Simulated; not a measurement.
# H_i (bond centre, by F) (−1) in a 64-atom cell of KAsF6 (R-3)

One charge state (−1) of a hydrogen interstitial in KAsF6 (R-3), run in a cell of 64 host atoms with 1 H put in.

Main program and level: unnamed code; plane-wave PAW DFT, PBEsol; relaxation and single points of a defect supercell at fixed charge in a uniform background.

### 1. Starting point

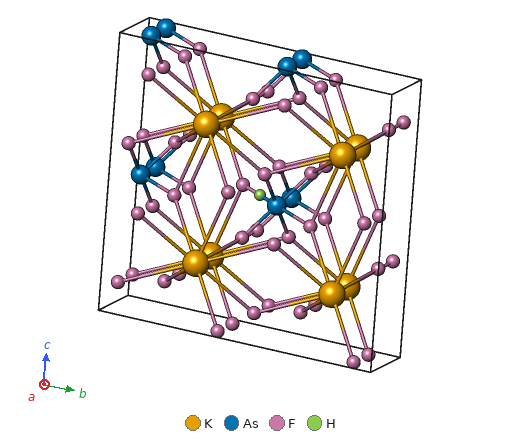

Start, viewed slightly off an axis; potassium orange, arsenic blue, fluorine pink, hydrogen green.

The cell holds 65 atoms: 8 K, 8 As, 48 F and 1 H. Cell: a = 9.871 Å, b = 9.871 Å, c = 9.871 Å, α = 98.2°, β = 98.2°, γ = 98.2°. It derives from KAsF6 (space group R-3). Nearest the centre at fractional (0.442, 0.431, 0.520): H65 at 0.00 Å, F14 at 0.86 Å, As58 at 0.89 Å, F23 at 1.94 Å, F32 at 1.96 Å, F37 at 1.96 Å, F43 at 1.99 Å, F52 at 2.64 Å. The cell carries charge −1.

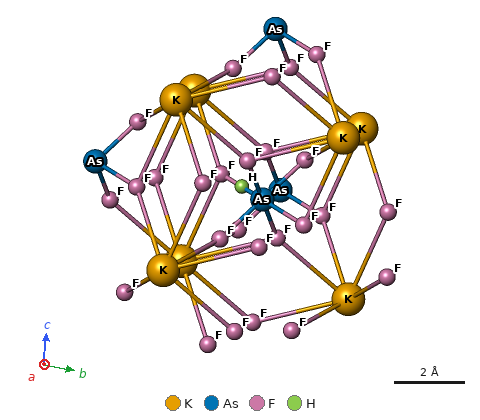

The atoms within 5 Å of the centre.

The host's dielectric constants go in as inputs: (1.98, 1.98, 2.03) for the electrons alone, (8.00, 8.00, 5.61) with the ions, from a response run on this crystal (DFPT, PBEsol) at that run's own cell.

The cell's shortest repeat is 9.9 Å.

### 2. Geometry, PBEsol

Each atom starts 0.05 Å or so off its site in a random direction. Forces are taken at the zone centre alone. The cell holds 1 electron more than the neutral one, with a uniform background that keeps it neutral on the whole.

Contents of qm1.relax_smeared/input.yaml:

```yaml
crystal:
  lattice:
    - [7.45954646, 4.30677116, 4.82164647]
    - [-7.45954646, 4.30677116, 4.82164647]
    - [0.0, -8.61354232, 4.82164647]
  atoms:
    - { symbol: K, position: [0.25, 0.25, 0.25] }
    - { symbol: As, position: [0.0, 0.0, 0.0] }
    - { symbol: F, position: [0.13879414, 0.46220658, 0.11197573] }
    - { symbol: F, position: [0.11197573, 0.13879414, 0.46220658] }
    - { symbol: F, position: [0.03779342, 0.38802427, 0.36120586] }
    - { symbol: F, position: [0.38802427, 0.36120586, 0.03779342] }
    - { symbol: F, position: [0.36120586, 0.03779342, 0.38802427] }
    - { symbol: F, position: [0.46220658, 0.11197573, 0.13879414] }
    - { symbol: K, position: [0.25, 0.25, 0.75] }
    - { symbol: As, position: [0.0, 0.0, 0.5] }
    - { symbol: F, position: [0.13879414, 0.46220658, 0.61197573] }
    - { symbol: F, position: [0.11197573, 0.13879414, 0.96220658] }
    - { symbol: F, position: [0.03779342, 0.38802427, 0.86120586] }
    - { symbol: F, position: [0.38802427, 0.36120586, 0.53779342] }
    - { symbol: F, position: [0.36120586, 0.03779342, 0.88802427] }
    - { symbol: F, position: [0.46220658, 0.11197573, 0.63879414] }
    - { symbol: K, position: [0.25, 0.75, 0.25] }
    - { symbol: As, position: [0.0, 0.5, 0.0] }
    - { symbol: F, position: [0.13879414, 0.96220658, 0.11197573] }
    - { symbol: F, position: [0.11197573, 0.63879414, 0.46220658] }
    - { symbol: F, position: [0.03779342, 0.88802427, 0.36120586] }
    - { symbol: F, position: [0.38802427, 0.86120586, 0.03779342] }
    - { symbol: F, position: [0.36120586, 0.53779342, 0.38802427] }
    - { symbol: F, position: [0.46220658, 0.61197573, 0.13879414] }
    - { symbol: K, position: [0.25, 0.75, 0.75] }
    - { symbol: As, position: [0.0, 0.5, 0.5] }
    - { symbol: F, position: [0.13879414, 0.96220658, 0.61197573] }
    - { symbol: F, position: [0.11197573, 0.63879414, 0.96220658] }
    - { symbol: F, position: [0.03779342, 0.88802427, 0.86120586] }
    - { symbol: F, position: [0.38802427, 0.86120586, 0.53779342] }
    - { symbol: F, position: [0.36120586, 0.53779342, 0.88802427] }
    - { symbol: F, position: [0.46220658, 0.61197573, 0.63879414] }
    - { symbol: K, position: [0.75, 0.25, 0.25] }
    - { symbol: As, position: [0.5, 0.0, 0.0] }
    - { symbol: F, position: [0.63879414, 0.46220658, 0.11197573] }
    - { symbol: F, position: [0.61197573, 0.13879414, 0.46220658] }
    - { symbol: F, position: [0.53779342, 0.38802427, 0.36120586] }
    - { symbol: F, position: [0.88802427, 0.36120586, 0.03779342] }
    - { symbol: F, position: [0.86120586, 0.03779342, 0.38802427] }
    - { symbol: F, position: [0.96220658, 0.11197573, 0.13879414] }
    - { symbol: K, position: [0.75, 0.25, 0.75] }
    - { symbol: As, position: [0.5, 0.0, 0.5] }
    - { symbol: F, position: [0.63879414, 0.46220658, 0.61197573] }
    - { symbol: F, position: [0.61197573, 0.13879414, 0.96220658] }
    - { symbol: F, position: [0.53779342, 0.38802427, 0.86120586] }
    - { symbol: F, position: [0.88802427, 0.36120586, 0.53779342] }
    - { symbol: F, position: [0.86120586, 0.03779342, 0.88802427] }
    - { symbol: F, position: [0.96220658, 0.11197573, 0.63879414] }
    - { symbol: K, position: [0.75, 0.75, 0.25] }
    - { symbol: As, position: [0.5, 0.5, 0.0] }
    - { symbol: F, position: [0.63879414, 0.96220658, 0.11197573] }
    - { symbol: F, position: [0.61197573, 0.63879414, 0.46220658] }
    - { symbol: F, position: [0.53779342, 0.88802427, 0.36120586] }
    - { symbol: F, position: [0.88802427, 0.86120586, 0.03779342] }
    - { symbol: F, position: [0.86120586, 0.53779342, 0.38802427] }
    - { symbol: F, position: [0.96220658, 0.61197573, 0.13879414] }
    - { symbol: K, position: [0.75, 0.75, 0.75] }
    - { symbol: As, position: [0.5, 0.5, 0.5] }
    - { symbol: F, position: [0.63879414, 0.96220658, 0.61197573] }
    - { symbol: F, position: [0.61197573, 0.63879414, 0.96220658] }
    - { symbol: F, position: [0.53779342, 0.88802427, 0.86120586] }
    - { symbol: F, position: [0.88802427, 0.86120586, 0.53779342] }
    - { symbol: F, position: [0.86120586, 0.53779342, 0.88802427] }
    - { symbol: F, position: [0.96220658, 0.61197573, 0.63879414] }
    - { symbol: H, position: [0.442025, 0.430776, 0.519555] }
  host:
    repeats: [2, 2, 2]
    atoms:
      - { symbol: K, position: [0.5, 0.5, 0.5] }
      - { symbol: As, position: [0.0, 0.0, 0.0] }
      # ... 6 more atoms of the perfect host
total_charge: -1
basis:
  ecutwfc: 420
  xc_grid: 2
hamiltonian:
  xc: pbesol
kpoints:
  mp_grid: { grid: [1, 1, 1] }
scf:
  occupations: { method: fermi_dirac, width: 0.01 }
  max_iter: 80
output:
  forces: true
  charged_corrections:
    epsilon: [1.98, 1.98, 2.03]
    static_epsilon: [8.0, 8.0, 5.61]
    defect_position: [0.442025, 0.430776, 0.519555]
relax:
  f_tol: 0.01
  max_steps: 80
  random_displacement: { amplitude: 0.05, seed: 1426 }
checkpoint:
  write: "../qm1.relax_smeared.run"
  compress: false
  write_wavefunctions: true
  write_every: 100000
```

Run with:

```
dft run input.yaml --threads 4 --pin off --max-ram 7536MiB --backend cpu --events-out ev --progress --plain --runs-dir out
```

Numbers of over 12 decimals in the logs are rounded to 6 here.

The program printed:

```text
[... repeated set-up lines and file paths are left out, and long positions are rounded to six places ...]
Engine: dft, aarch64-unknown-linux-gnu
Pseudopotentials: kind: paw
Pseudopotential: K, paw, valence charge 9, recommended cutoff 420 eV (normal), K.paw
Pseudopotential: As, paw, valence charge 15, recommended cutoff 420 eV (normal), As.paw
Pseudopotential: F, paw, valence charge 7, recommended cutoff 420 eV (normal), F.paw
Pseudopotential: H, paw, valence charge 1, recommended cutoff 420 eV (normal), H.paw
Functional definition: PBEsol
  exchange = pbesol_x
  correlation = pbesol_c
Crystal: 65 atoms, lattice volume = 929.417 Å³
Basis set: ecut = 420 eV, 18215 PW (Γ), exchange–correlation on 144×144×144 points (8 copies of the dense FFT grid, shifted against one another)
Bands: 330, of which v1, the nominal top of the filled ones, is band 265 counted from 1 (264 counted from 0)
Symmetry: 1 space group operations
k-points: 1
Non-local potential: K, projectors of the file, l = 0: 3, l = 1: 2, l = 2: 2
Non-local potential: As, projectors of the file, l = 0: 2, l = 1: 2, l = 2: 3, l = 3: 1
Non-local potential: F, projectors of the file, l = 0: 2, l = 1: 2, l = 2: 1
Non-local potential: H, projectors of the file, l = 0: 2, l = 1: 1
PAW form: soft (Blöchl's): semilocal exchange-correlation on the pseudo side does not see the compensation charge
PAW frozen core: K, regenerated for the run's functional, and the local potential with it (the file was generated under x = pbe(κ = 0.804, μ = 0.219515), c = pbe(β = 0.066725))
PAW frozen core: As, regenerated for the run's functional, and the local potential with it (the file was generated under x = pbe(κ = 0.804, μ = 0.219515), c = pbe(β = 0.066725))
PAW frozen core: F, regenerated for the run's functional, and the local potential with it (the file was generated under x = pbe(κ = 0.804, μ = 0.219515), c = pbe(β = 0.066725))
PAW one-centre angular grid: K, 110 points (default); XC on 64 Gauss nodes
PAW one-centre angular grid: As, 590 points (default); XC on 64 Gauss nodes
PAW one-centre angular grid: F, 110 points (default); XC on 64 Gauss nodes
PAW one-centre angular grid: H, 110 points (default); XC on 64 Gauss nodes
Initial density: superposition of atomic densities (neutral atoms scaled as one to the charged cell's electrons: chi_scale 0, normalization atom), corrected by the library's trained network
Initial wavefunctions: pseudopotential atomic-orbital guess
Functional: x = pbesol(κ = 0.804, μ = 0.123457), c = pbesol(β = 0.046)
SCF iter   1: F=—  HF=-89068.017710 eV  |F-HF|=—  |Δ(HF+E_count)|=         —  Δρ=2.69e-2  dr2=8.22e0  ethr=1.77e-3  ⟨swp⟩=6.0  Hψ=1372  notcnv=0  defer=39
preconditioner: auto → Resta (q_TF=auto, 2.484 Å⁻¹)  ε∞=2.9  [insulator: Δε(μ)=2.456 eV  Ē_g=18.552 eV  σ=0.010 eV  W_gap=1.00  n_scr=230 (ndim 8)  ℏωp=25.8 eV  f_vac=0.210  D(μ)=0.00/eV (n_scr^D=0)  ε∞_Penn≈2.9]
SCF iter   2: F=—  HF=-89065.790588 eV  |F-HF|=—  |Δ(HF+E_count)|=    2.23e0  Δρ=1.32e-2  dr2=8.92e-1  ethr=1.55e-3  ⟨swp⟩=3.0  Hψ=653  notcnv=0  defer=58
SCF iter   3: F=—  HF=-89065.738548 eV  |F-HF|=—  |Δ(HF+E_count)|=   5.20e-2  Δρ=7.47e-3  dr2=1.16e0  ethr=1.68e-4  ⟨swp⟩=3.0  Hψ=653  notcnv=0  defer=58
SCF iter   4: F=—  HF=-89065.619286 eV  |F-HF|=—  |Δ(HF+E_count)|=   1.19e-1  Δρ=6.71e-3  dr2=4.69e-1  ethr=1.68e-4  ⟨swp⟩=2.0  Hψ=495  notcnv=0  defer=58
SCF iter   5: F=—  HF=-89065.591905 eV  |F-HF|=—  |Δ(HF+E_count)|=   2.74e-2  Δρ=4.04e-3  dr2=1.53e-1  ethr=8.84e-5  ⟨swp⟩=2.0  Hψ=273  notcnv=0  defer=58
SCF iter   6: F=—  HF=-89065.581383 eV  |F-HF|=—  |Δ(HF+E_count)|=   1.05e-2  Δρ=1.81e-3  dr2=3.54e-2  ethr=2.88e-5  ⟨swp⟩=2.0  Hψ=496  notcnv=0  defer=58
SCF iter   7: F=—  HF=-89065.578777 eV  |F-HF|=—  |Δ(HF+E_count)|=   2.61e-3  Δρ=1.34e-4  dr2=2.23e-4  ethr=6.68e-6  ⟨swp⟩=2.0  Hψ=490  notcnv=0  defer=58
SCF iter   8: F=—  HF=-89065.580257 eV  |F-HF|=—  |Δ(HF+E_count)|=   1.48e-3  Δρ=1.91e-4  dr2=5.08e-4  ethr=4.20e-8  ⟨swp⟩=2.0  Hψ=537  notcnv=0  defer=58
SCF iter   9: F=—  HF=-89065.580235 eV  |F-HF|=—  |Δ(HF+E_count)|=   2.25e-5  Δρ=3.49e-5  dr2=1.83e-5  ethr=4.20e-8  ⟨swp⟩=2.0  Hψ=442  notcnv=0  defer=58
SCF iter  10: F=—  HF=-89065.580236 eV  |F-HF|=—  |Δ(HF+E_count)|=   1.36e-6  Δρ=1.48e-5  dr2=3.21e-6  ethr=3.46e-9  ⟨swp⟩=2.0  Hψ=537  notcnv=0  defer=58
SCF iter  11: F=-89065.580236 eV  HF=-89065.580236 eV  |F-HF|=3.99e-8  |Δ(HF+E_count)|=   6.56e-9  Δρ=4.26e-6  dr2=1.38e-7  ethr=4.72e-10  ⟨swp⟩=3.0  Hψ=864  notcnv=0
SCF 1 converged in 11 iterations: F = -89065.580236 eV  dr2 = 1.38e-7
  greatest PAW one-centre occupation: 1.000 electrons in one spin orbital (limit 2), on the As atom at site 33 (counted from 0), in its partial waves of l = 2
relax step   1: F+E_penalty+E_count = -89065.58023599 eV  Δ(F+E_penalty+E_count) = +0.000e0 eV  max|allowed force component| = 6.029e1 eV/Å  Δτ_max = 0.0000 Å  (11 SCF iters, dr2 threshold 2.50e-6 eV, accepted)
[... the SCF cycles and remarks between the steps are left out from here to the last step ...]
relax step   2: F+E_penalty+E_count = -89080.05561088 eV  Δ(F+E_penalty+E_count) = -1.448e1 eV  max|allowed force component| = 1.785e1 eV/Å  Δτ_max = 0.1996 Å  (8 SCF iters, dr2 threshold 1.00e-4 eV, accepted)
relax step   3: F+E_penalty+E_count = -89084.68513141 eV  Δ(F+E_penalty+E_count) = -4.630e0 eV  max|allowed force component| = 5.663e0 eV/Å  Δτ_max = 0.1948 Å  (6 SCF iters, dr2 threshold 1.00e-4 eV, accepted)
relax step   4: F+E_penalty+E_count = -89086.41417795 eV  Δ(F+E_penalty+E_count) = -1.729e0 eV  max|allowed force component| = 2.565e0 eV/Å  Δτ_max = 0.2000 Å  (6 SCF iters, dr2 threshold 1.00e-4 eV, accepted)
relax step   5: F+E_penalty+E_count = -89087.04051333 eV  Δ(F+E_penalty+E_count) = -6.263e-1 eV  max|allowed force component| = 1.530e0 eV/Å  Δτ_max = 0.1949 Å  (6 SCF iters, dr2 threshold 1.00e-4 eV, accepted)
relax step   6: F+E_penalty+E_count = -89087.27612965 eV  Δ(F+E_penalty+E_count) = -2.356e-1 eV  max|allowed force component| = 1.405e0 eV/Å  Δτ_max = 0.1913 Å  (7 SCF iters, dr2 threshold 1.00e-4 eV, accepted)
relax step   7: F+E_penalty+E_count = -89087.35087226 eV  Δ(F+E_penalty+E_count) = -7.474e-2 eV  max|allowed force component| = 1.224e0 eV/Å  Δτ_max = 0.0679 Å  (5 SCF iters, dr2 threshold 1.00e-4 eV, accepted)
relax step   8: F+E_penalty+E_count = -89087.44700259 eV  Δ(F+E_penalty+E_count) = -9.613e-2 eV  max|allowed force component| = 6.052e-1 eV/Å  Δτ_max = 0.1144 Å  (6 SCF iters, dr2 threshold 1.00e-4 eV, accepted)
relax step   9: F+E_penalty+E_count = -89087.48103059 eV  Δ(F+E_penalty+E_count) = -3.403e-2 eV  max|allowed force component| = 1.496e-1 eV/Å  Δτ_max = 0.0674 Å  (5 SCF iters, dr2 threshold 8.95e-5 eV, accepted)
relax step  10: F+E_penalty+E_count = -89087.37399702 eV  Δ(F+E_penalty+E_count) = +1.070e-1 eV  max|allowed force component| = 7.838e-1 eV/Å  Δτ_max = 0.2000 Å  (9 SCF iters, dr2 threshold 1.40e-6 eV, rejected (line search))
relax step  11: F+E_penalty+E_count = -89087.49816927 eV  Δ(F+E_penalty+E_count) = -1.714e-2 eV  max|allowed force component| = 4.419e-2 eV/Å  Δτ_max = 0.0634 Å  (10 SCF iters, accepted)
relax step  12: F+E_penalty+E_count = -89087.49925088 eV  Δ(F+E_penalty+E_count) = -1.082e-3 eV  max|allowed force component| = 3.666e-2 eV/Å  Δτ_max = 0.0159 Å  (7 SCF iters, dr2 threshold 1.22e-7 eV, accepted)
relax step  13: F+E_penalty+E_count = -89087.49971824 eV  Δ(F+E_penalty+E_count) = -4.674e-4 eV  max|allowed force component| = 1.968e-2 eV/Å  Δτ_max = 0.0095 Å  (7 SCF iters, dr2 threshold 1.17e-7 eV, accepted)
relax step  14: F+E_penalty+E_count = -89087.50000586 eV  Δ(F+E_penalty+E_count) = -2.876e-4 eV  max|allowed force component| = 1.301e-2 eV/Å  Δτ_max = 0.0139 Å  (7 SCF iters, dr2 threshold 1.12e-7 eV, accepted)
relax step  15: F+E_penalty+E_count = -89087.50011522 eV  Δ(F+E_penalty+E_count) = -1.094e-4 eV  max|allowed force component| = 1.140e-2 eV/Å  Δτ_max = 0.0120 Å  (7 SCF iters, accepted)
SCF iter   1: F=—  HF=-89087.499073 eV  |F-HF|=—  |Δ(HF+E_count)|=         —  Δρ=8.44e-4  dr2=1.61e-3  ethr=2.57e-6  ⟨swp⟩=4.0  Hψ=757  notcnv=0  defer=58
SCF iter   2: F=—  HF=-89087.498733 eV  |F-HF|=—  |Δ(HF+E_count)|=   3.40e-4  Δρ=3.99e-4  dr2=3.12e-4  ethr=3.05e-7  ⟨swp⟩=2.0  Hψ=594  notcnv=0  defer=58
SCF iter   3: F=—  HF=-89087.498696 eV  |F-HF|=—  |Δ(HF+E_count)|=   3.72e-5  Δρ=7.09e-5  dr2=2.23e-5  ethr=5.88e-8  ⟨swp⟩=2.0  Hψ=533  notcnv=0  defer=58
SCF iter   4: F=—  HF=-89087.500160 eV  |F-HF|=—  |Δ(HF+E_count)|=   1.46e-3  Δρ=2.79e-5  dr2=4.15e-6  ethr=4.22e-9  ⟨swp⟩=2.0  Hψ=483  notcnv=0  defer=58
SCF iter   5: F=—  HF=-89087.500160 eV  |F-HF|=—  |Δ(HF+E_count)|=   7.79e-8  Δρ=7.04e-6  dr2=3.88e-7  ethr=7.84e-10  ⟨swp⟩=2.0  Hψ=462  notcnv=0  defer=58
SCF iter   6: F=—  HF=-89087.500160 eV  |F-HF|=—  |Δ(HF+E_count)|=   9.26e-8  Δρ=4.38e-6  dr2=1.24e-7  ethr=1.89e-11  ⟨swp⟩=4.0  Hψ=1001  notcnv=0
SCF iter   7: F=-89087.500160 eV  HF=-89087.500160 eV  |F-HF|=5.06e-9  |Δ(HF+E_count)|=   8.03e-9  Δρ=1.13e-6  dr2=1.11e-8  ethr=1.89e-11  ⟨swp⟩=4.0  Hψ=960  notcnv=0
SCF 16 converged in 7 iterations: F = -89087.500160 eV  dr2 = 1.11e-8
relax step  16: F+E_penalty+E_count = -89087.50016049 eV  Δ(F+E_penalty+E_count) = -4.527e-5 eV  max|allowed force component| = 4.630e-3 eV/Å  Δτ_max = 0.0075 Å  (7 SCF iters, accepted)
NSCF: frozen V_eff on 1 k-points
the band table was solved once a step of the walk had ended and its energy, with any forces and stress, was formed, with the checks that follow a solve (1289 applications of the Hamiltonian). They found nothing against the state; [...]
SCF converged after 7 iterations
Free energy (F): -89087.500160 eV
Harris-Foulkes:  -89087.500160 eV  (|F-HF|=5.06e-9)
Internal energy: -89087.500160 eV  (E = F + TS)
E sigma→0 (E₀):  -89087.500160 eV
Fermi energy:    4.607380 eV
--- Per-component energies (eV) ---
  E_band       = -5935.395562
  E_kinetic    = 12772.795797
  E_local      = -58501.777073  (includes V_loc(G=0)·N_el)
  E_nonlocal   = -1630.309717
  E_hartree    = 24943.627526
  E_xc         = -5461.551596
  E_vxc        = -6800.894134  (∫ρ·V_xc dr)
  E_paw        = -29805.846074  (= ΣΔE_a)
  E_vpaw       = -1662.562564  (= ΣTr[D̂ρ^β])
  E_aug_tail   = 0.096313  (compensation charges beyond the density's cutoff)
  E_ewald      = -31415.167093
  E_core_change = 10.631757  (= ΣΔE_core)
  E_smearing   = -0.000000  (= −TS)
  E_closure    = -0.000000  (closes the sum)
  E_deformation_potential = -11.032869  (in the stress; not in F)
  Σ components = -89087.500160   (vs F -89087.500160, Δ=0.00e0)
--- Forces (eV/Å), atoms counted from 1 ---
  atom   1  K     -0.00016338     0.00017573    -0.00001685
  atom   2  As    -0.00265649    -0.00091610    -0.00348353
  [... 8 atoms left out ...]
  atom  11  F     -0.00047890     0.00039891    -0.00046827
  [... 2 atoms left out ...]
  atom  14  F      0.00031108     0.00219872     0.00221633
  [... 8 atoms left out ...]
  atom  23  F      0.00051010     0.00085903     0.00103433
  [... 8 atoms left out ...]
  atom  32  F      0.00037140     0.00096629    -0.00052938
  [... 4 atoms left out ...]
  atom  37  F      0.00045426     0.00101445     0.00084264
  [... 5 atoms left out ...]
  atom  43  F      0.00106695     0.00040301     0.00043689
  [... 8 atoms left out ...]
  atom  52  F     -0.00004710     0.00236326     0.00261785
  [... 5 atoms left out ...]
  atom  58  As    -0.00232876    -0.00438804    -0.00462953
  [... 6 atoms left out ...]
  atom  65  H     -0.00034592    -0.00223462    -0.00226974
  max |Σ_I F_I| component: 4.20e-5 eV/Å
--- Charged-cell corrections in eV (Makov–Payne, q = -1.000 e, ε = [8.000, 8.000, 5.610]) ---
  F (periodic)     = -89087.500160  (uncorrected; the corrections below are reported, never added to it)
  E_corr1          = +0.294588  (monopole, q²α_M/2ε̄L, of the cell on which ε is isotropic)
  F Makov-Payne    = -89087.205573  (F + E_corr1; no measured alignment; for a localised charge, not one spread in a band: unchecked)
  no potential alignment in this run, which stands beside a crystal: run the host's input off dft write-host-input, and read the two finished runs by dft place-levels (neither reads a slab, a wire or a sheet, whose cell leaves a vacuum)
--- Band table (eV) ---
  k-point 0: bands = ["-34.7519", "-34.7496", "-34.7484", "-34.7458", [... 322 left out ...] "13.3817", "13.4052", "13.4209", "13.4417"]
--- Relaxed structure (16 steps of the walk, 15 accepted, 0 SCFs on fresh bases) ---
  F+E_penalty+E_count = -89087.50016049 eV   max|allowed force component| = 4.630e-3 eV/Å
  atoms:
    - { symbol: K, position: [0.270828, 0.273020, 0.258377] }
    - { symbol: As, position: [-0.002093, 0.002208, 0.006143] }
    [... 8 atoms left out ...]
    - { symbol: F, position: [0.149040, 0.474000, 0.618083] }
    [... 2 atoms left out ...]
    - { symbol: F, position: [0.304524, 0.280888, 0.548057] }
    [... 8 atoms left out ...]
    - { symbol: F, position: [0.363348, 0.550990, 0.377699] }
    [... 8 atoms left out ...]
    - { symbol: F, position: [0.489472, 0.652987, 0.647690] }
    [... 4 atoms left out ...]
    - { symbol: F, position: [0.549727, 0.386102, 0.350199] }
    [... 5 atoms left out ...]
    - { symbol: F, position: [0.677412, 0.485363, 0.619613] }
    [... 8 atoms left out ...]
    - { symbol: F, position: [0.620111, 0.641160, 0.450699] }
    [... 5 atoms left out ...]
    - { symbol: As, position: [0.510715, 0.507617, 0.505442] }
    [... 6 atoms left out ...]
    - { symbol: H, position: [0.380024, 0.359916, 0.555098] }
```

Elapsed: 100 s, on 4 threads of Arm Neoverse V2, shared host; peak memory 1.3 GiB; 6.2 min of CPU time.

[end of part 1 of 2]

[Logs are printed without paths, hosts, clocks, repeated set-up lines and the standing remarks that a program may print on its own settings, such as how far it seeks lower states.]

[Hosts, paths, dates, database ids (printed as entryN), source tags and the programs' standing remarks are cut or masked in the printed files.]

[A defect's name tells the site on which it was built; relaxed atoms can leave that site.]

[For some hosts the program warned that the k-mesh of the response run may be too coarse for force constants and the static dielectric constant; such warnings are not shown here.]
